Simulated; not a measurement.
# Neighbours in ZnGa₂O₄, shell by shell

ZnGa₂O₄ in the cubic space group Fd3̄m, a = 8.395 Å. This is the relaxed structure, by PBE with D3(BJ) dispersion.

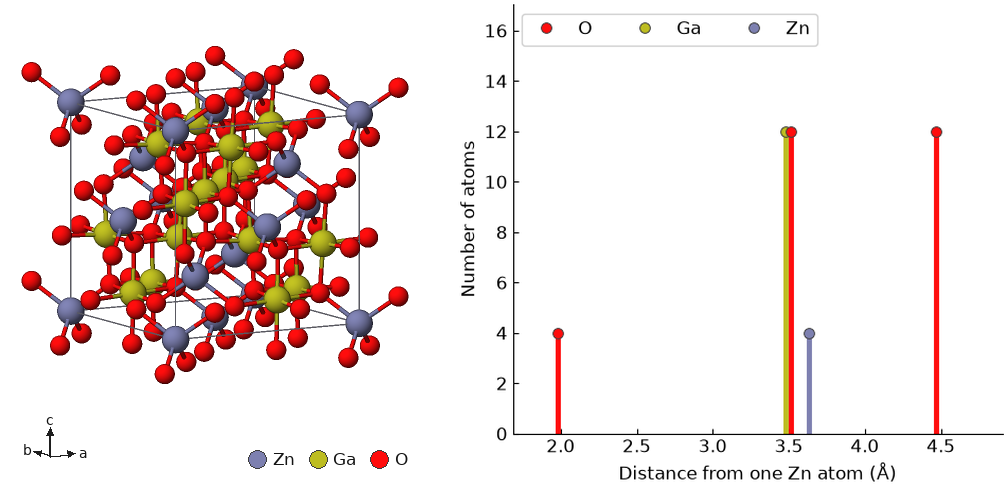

Counting outward from one Zn, the atoms come in shells: 4 O at 1.98 Å, 12 Ga at 3.48 Å, 12 O at 3.51 Å and 4 Zn at 3.64 Å. A pair distribution function has its peaks at these distances, each broadened by the atoms' motion. The nearest other Zn atoms lie 3.64 Å away, 1.83 times as far as the first shell.

| distance (Å) | element | atoms |
| --- | --- | --- |
| 1.983 | O | 4 |
| 3.480 | Ga | 12 |
| 3.513 | O | 12 |
| 3.635 | Zn | 4 |
| 4.467 | O | 12 |

The run (cell relaxation, PBE+D3(BJ), ZnGa2O4, 14 atoms, k-mesh 4×4×4, cutoff 420 eV) took 15 s on 4 threads of Arm Neoverse V1, shared host.
